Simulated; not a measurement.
## ZnS (F-43m): vibrational entropy S against temperature, fitted and tested on a withheld row

The database entry behind the starting cell differs from later determinations by our own check (about 0.1 % short), so it need not match the best structure at ambient conditions.

System: ZnS (F-43m), 1 Zn and 1 S in the cell. Cell as run: a = 3.849, b = 3.849, c = 3.849 Å, angles 60.0, 60.0, 60.0°, 2 atoms. From the study “ZnS (F-43m): phonons and vibrational spectra”.

Method: DFT PBE, scalar-relativistic, plane waves, PAW. Settings shared by all rows: cutoff 420 eV, 12×12×12 k-mesh, 4×4×4 q-mesh, fixed occupations. The program's warnings: phonon interpolation lacks quadrupole term. Without the field, the optical modes at Γ form one degenerate level at 260 cm⁻¹. With the macroscopic field of the longitudinal modes the top of the zone-centre spectrum lies at 327 cm⁻¹, against 260 cm⁻¹ without it. These are harmonic frequencies at zero temperature: anharmonic shifts, linewidths and thermal expansion are left out.

Harmonic thermodynamic functions per atom, from the density of states. Interpolated from a 4×4×4 q mesh.

Results; the value marked ? is withheld:

| temperature (K) | vibrational entropy S (J/mol-atom/K) |
| --- | --- |
| 0 | 0.00 |
| 50 | 3.12 |
| 100 | 9.67 |
| 200 | 21.53 |
| 300 | 30.32 |
| 400 | 37.00 |
| 500 | ? |
| 600 | 46.75 |
| 700 | 50.51 |
| 800 | 53.79 |
| 900 | 56.69 |
| 1000 | 59.30 |

Q: What vibrational entropy S should the row at temperature = 500 K hold? Fit a suitable law to the other rows.

**Law.** At high temperature the harmonic entropy is S = 3R [ln(T/θ₀) + 1] + b/T², with kθ₀ the geometric mean of ħω, so S − 3R ln T is a straight line in 1/T² (3R = 24.943 J/(mol K), T in K). Only rows from 300 K up are used. In symbols, S − 3R ln T = c0 + c1 (10⁴/T²), with vibrational entropy S in J/mol-atom/K.

**Fit.** Least squares on 7 rows: the means are 0.0371096 for 10⁴/T² and -112.72 for S − 3R ln T; the sums about the means are Sxx = 0.00829651 and Sxy = 0.0866713. So c1 = Sxy/Sxx = 10.4467 and c0 = -112.72 − c1 × 0.0371096 = -113.108.

| temperature (K) | 10⁴/T² | S − 3R ln T | computed | fit | computed − fit |
| --- | --- | --- | --- | --- | --- |
| 300 | 0.11111 | -111.9517 | 30.32 | 30.324 | -0.004 |
| 400 | 0.0625 | -112.4475 | 37.00 | 36.992 | 0.008 |
| 600 | 0.027778 | -112.8112 | 46.75 | 46.743 | 0.007 |
| 700 | 0.020408 | -112.8962 | 50.51 | 50.511 | -0.001 |
| 800 | 0.015625 | -112.9469 | 53.79 | 53.792 | -0.002 |
| 900 | 0.012346 | -112.9849 | 56.69 | 56.696 | -0.006 |
| 1000 | 0.01 | -113.0029 | 59.30 | 59.299 | 0.001 |

The intercept is 3R (1 − ln θ₀), so θ₀ = exp(1 − c0/3R) = 253 K, or 176 cm⁻¹.

**Prediction.** At temperature = 500 K, 10⁴/T² = 0.04, the fit gives S − 3R ln T = -112.6901, so the law predicts 42.323 J/mol-atom/K. The computed value is 42.33 J/mol-atom/K, within one unit of its last digit of the prediction. The row lies between fitted rows, so this is an interpolation.

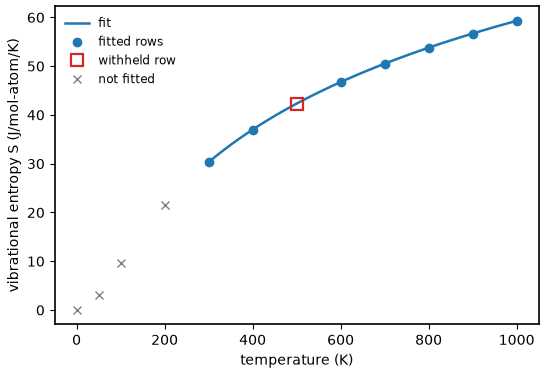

The rows, the fitted law and the withheld row.

Run time: 3.1 min on 4 threads of Arm Neoverse V2, shared host (DFPT phonons, PBE, ZnS, 2 atoms, k-mesh 12×12×12, cutoff 420 eV, q-mesh 4×4×4).

[Hosts, paths, dates, database ids (printed as entryN), source tags and the programs' standing remarks are cut or masked in the printed files.]
